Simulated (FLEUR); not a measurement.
# EuS: which magnetic order is lowest

A self-consistent run ends on one state, which hangs on the start. Several orders of EuS are started in FLEUR and their energies compared.

Calculated with FLEUR MaX-R8.1; LDA (VWN) with U = 6.7 eV, J = 0.7 eV on Eu f; all-electron FLAPW, Dirac cores, scalar-relativistic bands.

The database entry behind the starting cell differs from later determinations by our own check (0.1 to 0.3 % short, probably kX units), so it need not match the best structure at ambient conditions.

## 1. Starting point

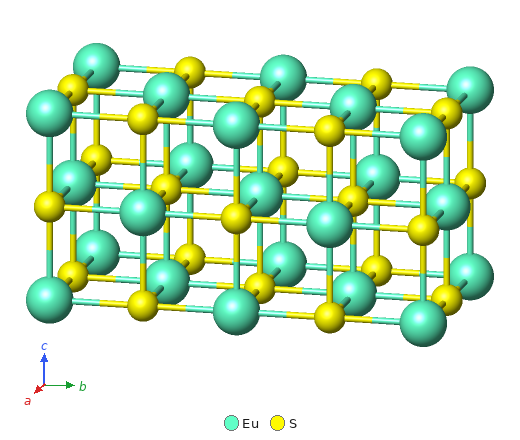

The starting structure, seen slightly off an axis (europium green, sulfur yellow). 1×2×1 cells are drawn. This picture shows the conventional cell, with its axes. Some periodic images of atoms are drawn too.

As a file:

```xyz
2
Lattice="0.0000 2.9785 2.9785 2.9785 0.0000 2.9785 2.9785 2.9785 0.0000" Properties=species:S:1:pos:R:3 pbc="T T T"
Eu    0.0000    0.0000    0.0000
S     2.9785    2.9785    2.9785
```

## 2. Start 1: ferro +

The parallel start is the test of whether parallel moments hold. A Hubbard U acts on the open shell, since semilocal functionals spread its electrons too much.

The file n_mmp_mat seeds the f occupations with whole cubic orbitals by Hund's first rule, so that the U acts from the first pass. inpgen writes inp.xml from crystal.txt; cutoffs, mixing, functional, smearing and local orbitals are then set in the file. The k list default-1 (kpts.xml, not shown) is a Γ-centred 6×6×6 mesh; where the ranks do not divide the number of points, some are split in two of half the weight.

inp.xml

```
<?xml version="1.0" encoding="UTF-8" standalone="no"?>
<fleurInput fleurInputVersion="0.39">
   <comment>
      EuS
   </comment>
   <calculationSetup>
      <cutoffs Kmax="3.6" Gmax="10.8" GmaxXC="10.8" numbands="0"/>
      <scfLoop itmax="130" minDistance="0.0001" maxIterBroyd="15" imix="Anderson" alpha="0.05" precondParam="0.0" spinf="2.0" sdNocoIR="T"/>
      <coreElectrons ctail="T" frcor="F" kcrel="0" coretail_lmax="0"/>
      <xcFunctional name="vwn" relativisticCorrections="F"/>
      <magnetism jspins="2"/>
      <soc l_soc="F" theta="0.0" phi="0.0" spav="F"/>
      <expertModes spex="0" secvar="F"/>
      <geometryOptimization l_f="F" forcealpha="1.0" forcemix="BFGS" epsdisp="0.00001" epsforce="0.00001"/>
      <ldaU l_linMix="F" mixParam="0.05" spinf="1.0"/>
   </calculationSetup>
   <cell>
      <bzIntegration valenceElectrons="23.0" mode="hist" fermiSmearingEnergy="0.00110248">
         <kPointListSelection listName="default-1"/>
         <xi:include xmlns:xi="http://www.w3.org/2001/XInclude" href="kpts.xml"> </xi:include>
      </bzIntegration>
      <xi:include xmlns:xi="http://www.w3.org/2001/XInclude" href="sym.xml"> </xi:include>
      <bulkLattice scale="1.0">
         <bravaisMatrix>
            <row-1>    0.0000000000000000     5.6285492621210995     5.6285492621210995</row-1>
            <row-2>    5.6285492621210995     0.0000000000000000     5.6285492621210995</row-2>
            <row-3>    5.6285492621210995     5.6285492621210995     0.0000000000000000</row-3>
         </bravaisMatrix>
      </bulkLattice>
   </cell>
   <atomSpecies>
      <species name="Europium (7.000" element="Eu" atomicNumber="63">
         <mtSphere radius="2.8" gridPoints="925" logIncrement="0.014"/>
         <atomicCutoffs lmax="10" lnonsphr="8"/>
         <electronConfig flipSpins="F">
            <coreConfig>(1s1/2) (2s1/2) (2p1/2) (2p3/2) (3s1/2) (3p1/2) (3p3/2) (4s1/2) (3d3/2) (3d5/2) (4p1/2) (4p3/2) (4d3/2) (4d5/2)</coreConfig>
            <valenceConfig>(5s1/2) (5p1/2) (5p3/2) (6s1/2) (4f5/2) (4f7/2)</valenceConfig>
            <stateOccupation state="(4f5/2)" spinUp="3.0" spinDown="0.0"/>
            <stateOccupation state="(4f7/2)" spinUp="4.0" spinDown="0.0"/>
         </electronConfig>
         <energyParameters s="6" p="6" d="5" f="4"/>
         <ldaU l="3" U="6.7" J="0.7" l_amf="F"/>
         <lo type="SCLO" l="0" n="5" eDeriv="0"/>
         <lo type="SCLO" l="1" n="5" eDeriv="0"/>
      </species>
      <species name="Sulfur (S)" element="S" atomicNumber="16">
         <mtSphere radius="2.17" gridPoints="717" logIncrement="0.016"/>
         <atomicCutoffs lmax="8" lnonsphr="6"/>
         <electronConfig flipSpins="F">
            <coreConfig>(1s1/2) (2s1/2) (2p1/2) (2p3/2)</coreConfig>
            <valenceConfig>(3s1/2) (3p1/2) (3p3/2)</valenceConfig>
            <stateOccupation state="(3p1/2)" spinUp="0.666667" spinDown="0.666667"/>
            <stateOccupation state="(3p3/2)" spinUp="1.333333" spinDown="1.333333"/>
         </electronConfig>
         <energyParameters s="3" p="3" d="3" f="4"/>
      </species>
   </atomSpecies>
   <atomGroups>
      <atomGroup species="Europium (7.000">
         <relPos label="                   1">.0000000000 .0000000000 .0000000000</relPos>
         <force calculate="T" relaxXYZ="TTT"/>
      </atomGroup>
      <atomGroup species="Sulfur (S)">
         <relPos label="                   2">1.000/2.000 1.000/2.000 1.000/2.000</relPos>
         <force calculate="T" relaxXYZ="TTT"/>
      </atomGroup>
   </atomGroups>
   <output dos="F" band="F" slice="F">
      <bandDOS minEnergy="-.5*Htr" maxEnergy="0.5*Htr" sigma="0.015" storeEVData="T"/>
      <plotting iplot="0" polar="F">
         <plot TwoD="T" vec1="  1.0  0.0  0.0" vec2="  0.0  1.0  0.0" vec3="  0.0  0.0  1.0" zero="  0.0  0.0  0.0" file="plot"/>
      </plotting>
      <moessbauerParams electricFieldGradient="F" isomerShift="F" coreHyperfine="F" valenceHyperfine="F"/>
   </output>
</fleurInput>
```

crystal.txt

```
EuS
&input film=F cartesian=F /
0.00000000000  2.97850000000  2.97850000000
2.97850000000  0.00000000000  2.97850000000
2.97850000000  2.97850000000  0.00000000000
1.8897261246
1.0 1.0 1.0

2
63 0.00000000000  0.00000000000  0.00000000000 : 7.000
16 0.50000000000  0.50000000000  0.50000000000

&kpt div1=6 div2=6 div3=6 gamma=T /
```

Run with:

```
$ OMP_NUM_THREADS=1 inpgen -f crystal.txt > inpgen.log  # inp.xml is then edited as shown
$ OMP_NUM_THREADS=1 mpirun -n 4 fleur_MPI > fleur.log
```

Log:

```text
Welcome to FLEUR        (www.flapw.de)
      MaX-Release 8.1          (www.max-centre.eu)

 ========== k-point set info ==========
 Selected k-point list: default-1
 k-point list type: mesh
 6 x 6 x 6
 Number of k points: 16

 ------------Calculation Setup---------------------------
 Number of MPI-tasks      :            4
 Number of PE/node        :            4
 Number of OMP-threads    :            1
 k-points in parallel     :            4
 pe's per k-point         :            1
 No of k-point loops      :            4
 Eigenvalue solver        :       lapack
 Number of basis functions:          307
 Approximate size of matrices (H+S) per k-point:         0.001 GB
 --------------------------------------------------------
 Iteration:     1   Distance:       6.63614356 me/bohr^3
 Iteration:     2   Distance:       5.86891627 me/bohr^3
 Iteration:     3   Distance:       2.86778127 me/bohr^3
 Iteration:     4   Distance:       2.10169589 me/bohr^3
 Iteration:     5   Distance:       1.40259553 me/bohr^3
 Iteration:     6   Distance:       0.32843432 me/bohr^3
 Iteration:     7   Distance:       0.28738530 me/bohr^3
 Iteration:     8   Distance:       0.03138718 me/bohr^3
 Iteration:     9   Distance:       0.03034392 me/bohr^3
 Iteration:    10   Distance:       0.00971561 me/bohr^3
 Iteration:    11   Distance:       0.00279768 me/bohr^3
 Iteration:    12   Distance:       0.00168205 me/bohr^3
 Iteration:    13   Distance:       0.00027515 me/bohr^3
 Iteration:    14   Distance:       0.00028152 me/bohr^3
 Iteration:    15   Distance:       0.00001640 me/bohr^3

 ********************************************************************
 Run finished successfully
 Stop message:
   all done
 ********************************************************************

--- out.xml (last complete iteration) ---
<iteration numberForCurrentRun="   15" overallNumber="   15">
         [... left out ...]
         <bandgap value="0.5626908186" units="eV"/>
         <sumValenceSingleParticleEnergies value="-3.1192576932" units="Htr"/>
         <FermiEnergy value="0.2181866850" units="Htr"/>
         <valenceDensity>
            <mtCharges spin="1">
               <mtCharge atomType="1" total="11.0516525" s="1.0428628" p="2.9351117" d="0.1881203" f="6.8825472"/>
               <mtCharge atomType="2" total="2.1957030" s="0.7460164" p="1.4392473" d="0.0091137" f="0.0010510"/>
            </mtCharges>
            <mtCharges spin="2">
               <mtCharge atomType="1" total="4.1145879" s="1.0363939" p="2.9063496" d="0.1493201" f="0.0194512"/>
               <mtCharge atomType="2" total="2.2537690" s="0.7519775" p="1.4971870" d="0.0039187" f="0.0005472"/>
            </mtCharges>
            <spinDependentCharge spin="1" total="15.0000000" interstitial="1.7526445" mtSpheres="13.2473555"/>
            <spinDependentCharge spin="2" total="8.0000000" interstitial="1.6316431" mtSpheres="6.3683569"/>
            <totalCharge value="23.0000000000"/>
         </valenceDensity>
         [... left out ...]
         <allElectronCharges>
            <spinDependentCharge spin="1" total="43.0000000" interstitial="1.7526975" mtSpheres="41.2473025"/>
            <spinDependentCharge spin="2" total="36.0000000" interstitial="1.6316982" mtSpheres="34.3683018"/>
            <totalCharge value="78.9999999877"/>
         </allElectronCharges>
         <magneticMomentsInMTSpheres units="muBohr">
            <globalMagMoment atomType="1" vec="0.00000   0.00000   6.93707"/>
            <localMagMoment atomType="1" vec="0.00000   0.00000   6.93707"/>
            <globalMagMoment atomType="2" vec="0.00000   0.00000  -0.05807"/>
            <localMagMoment atomType="2" vec="0.00000   0.00000  -0.05807"/>
         </magneticMomentsInMTSpheres>
         <moessbauerParams unitsHFF="kG" unitsIS="e/bohr^3" unitsEFG="Htr/bohr^2">
         </moessbauerParams>
         <totalEnergy value="   -11243.2782225964" units="Htr">
            <sumOfEigenvalues value="    -6892.0148839476">
               <coreElectrons value="-6888.8956262544"/>
               <valenceElectrons value="-3.1192576932"/>
            </sumOfEigenvalues>
            <densityCoulombPotentialIntegral value="-18735.0183998160"/>
            <densityEffectivePotentialIntegral value="-19080.9127324950"/>
            <chargeDenXCDenIntegral value="-260.7756420111"/>
            <FockExchangeEnergyValence value="0.0000000000"/>
            <FockExchangeEnergyCore value="0.0000000000"/>
            <atomTypeDependentContributions atomType="1">
               <electronNucleiInteractionDifferentMTs value="13298.5307124381"/>
               <MadelungTerm value="-27.2371011106"/>
            </atomTypeDependentContributions>
            <atomTypeDependentContributions atomType="2">
               <electronNucleiInteractionDifferentMTs value="471.3554950638"/>
               <MadelungTerm value="-7.5139845903"/>
            </atomTypeDependentContributions>
            <dftUCorrection value="-0.7460639780"/>
            <tkbTimesEntropy value="0.0000000000"/>
            <freeEnergy value="-11243.2782225964"/>
            <extrapolationTo0K value="-11243.2782225964"/>
         </totalEnergy>
         <ldaUDensityMatrix>
            <densityMatrixFor spin="1" atomType="1" uIndex="1" l="3" U="6.70000000" J="0.70000000">
               (+0.98338,+0.00000) (+0.00000,+0.00000) (+0.00000,+0.00000) (+0.00000,+0.00000) (+0.00001,+0.00000) (+0.00000,+0.00000) (+0.00000,+0.00000)
               (+0.00000,+0.00000) (+0.98282,+0.00000) (+0.00000,+0.00000) (+0.00000,+0.00000) (+0.00000,+0.00000) (+0.00055,+0.00000) (+0.00000,+0.00000)
               (+0.00000,+0.00000) (+0.00000,+0.00000) (+0.98338,+0.00000) (+0.00000,+0.00000) (+0.00000,+0.00000) (+0.00000,+0.00000) (+0.00001,+0.00000)
               (+0.00000,+0.00000) (+0.00000,+0.00000) (+0.00000,+0.00000) (+0.98339,+0.00000) (+0.00000,+0.00000) (+0.00000,+0.00000) (+0.00000,+0.00000)
               (+0.00001,+0.00000) (+0.00000,+0.00000) (+0.00000,+0.00000) (+0.00000,+0.00000) (+0.98338,+0.00000) (+0.00000,+0.00000) (+0.00000,+0.00000)
               (+0.00000,+0.00000) (+0.00055,+0.00000) (+0.00000,+0.00000) (+0.00000,+0.00000) (+0.00000,+0.00000) (+0.98282,+0.00000) (+0.00000,+0.00000)
               (+0.00000,+0.00000) (+0.00000,+0.00000) (+0.00001,+0.00000) (+0.00000,+0.00000) (+0.00000,+0.00000) (+0.00000,+0.00000) (+0.98338,+0.00000)
            </densityMatrixFor>
            <densityMatrixFor spin="2" atomType="1" uIndex="1" l="3" U="6.70000000" J="0.70000000">
               (+0.00369,+0.00000) (+0.00000,+0.00000) (+0.00000,+0.00000) (+0.00000,+0.00000) (+0.00176,+0.00000) (+0.00000,+0.00000) (+0.00000,+0.00000)
               (+0.00000,+0.00000) (+0.00074,+0.00000) (+0.00000,+0.00000) (+0.00000,+0.00000) (+0.00000,+0.00000) (+0.00068,+0.00000) (+0.00000,+0.00000)
               (+0.00000,+0.00000) (+0.00000,+0.00000) (+0.00278,+0.00000) (+0.00000,+0.00000) (+0.00000,+0.00000) (+0.00000,+0.00000) (+0.00176,+0.00000)
               (+0.00000,+0.00000) (+0.00000,+0.00000) (+0.00000,+0.00000) (+0.00505,+0.00000) (+0.00000,+0.00000) (+0.00000,+0.00000) (+0.00000,+0.00000)
               (+0.00176,+0.00000) (+0.00000,+0.00000) (+0.00000,+0.00000) (+0.00000,+0.00000) (+0.00278,+0.00000) (+0.00000,+0.00000) (+0.00000,+0.00000)
               (+0.00000,+0.00000) (+0.00068,+0.00000) (+0.00000,+0.00000) (+0.00000,+0.00000) (+0.00000,+0.00000) (+0.00074,+0.00000) (+0.00000,+0.00000)
               (+0.00000,+0.00000) (+0.00000,+0.00000) (+0.00176,+0.00000) (+0.00000,+0.00000) (+0.00000,+0.00000) (+0.00000,+0.00000) (+0.00369,+0.00000)
            </densityMatrixFor>
         </ldaUDensityMatrix>
         <ldaUDensityMatrixConvergence>
            <distance spin="1" distance="0.000000"/>
            <distance spin="2" distance="0.000000"/>
         </ldaUDensityMatrixConvergence>
         <densityConvergence units="me/bohr^3">
            <chargeDensity spin="1" distance="0.0000107928"/>
            <chargeDensity spin="2" distance="0.0000076465"/>
            <overallChargeDensity distance="0.0000164039"/>
            <spinDensity distance="0.0000089898"/>
         </densityConvergence>
      </iteration>
```

The job ended after 6.6 s (4 MPI ranks of Intel Xeon 6975P-C (Granite Rapids), shared host; peak memory 0.22 GiB; 26 s of CPU time).

Spin moment in the muffin-tin sphere by atom:

```csv
atom,spin moment in the muffin-tin sphere (μB)
Eu1,6.94
S2,-0.06
```

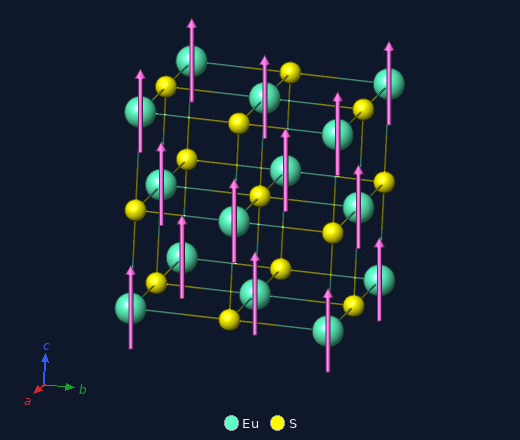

Spin moment in the muffin-tin sphere as arrows, the longest 6.94 μB. Up and down stand for the sign. Arrows give size and sign along the axis of quantisation, drawn up and down the page. Some periodic images of atoms are drawn too.

This step gave:

```yaml
free_energy: -305945.1864 eV
program_s_band_gap_on_this_mesh_in_a_metal_only_a_level_spacing: 0.5627 eV
magnetization: 7 μB
final_state: ferromagnetic, with opposed induced moments
```

After 15 cycles the largest moment stands at 6.94 μB.

(Part 1 of 3 ends here.)

[Logs and program files are shortened in this print: banners, set-up blocks, solver, clock and traceback lines can be left out without a mark of their own.]

[Logs are printed without paths, hosts, clocks, repeated set-up lines and the standing remarks that a program may print on its own settings, such as how far it seeks lower states.]

[Hosts, paths, dates, database ids (printed as entryN), source tags and the programs' standing remarks are cut or masked in the printed files.]

[Where a cell is said to come from a database of computed structures, the database is the Materials Project.]
